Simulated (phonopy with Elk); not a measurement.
# BP: zone-centre modes as displacements

BP, hexagonal, space group P6₃mc (No. 186); a = 3.158 Å and c = 5.239 Å. The arrows show how the atoms move in two of the vibrations at the zone centre; half a period later all arrows turn round. Modes computed with LDA in Elk and phonopy from the forces in 1 × 1 × 1 supercells with displaced atoms.

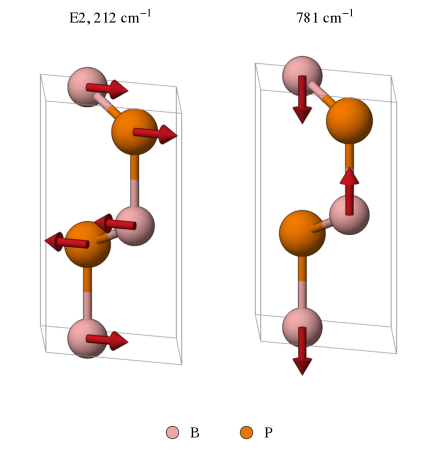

The E2 mode at 212 cm⁻¹ is twofold, so the motion can also point elsewhere; in it P has 76 % of the kinetic energy. The mode at 781 cm⁻¹: the P atoms stay at rest and the B atoms move.

This is not the usual form of BP, which has the space group F4̄3m.

Cost of the run (Elk, forces on displaced supercells, LDA, LAPW, BP, 4 atoms, k-mesh 9×9×4, supercell 1×1×1): 16 min of wall time on 2 threads of Intel Xeon 6975P-C (Granite Rapids), shared host.
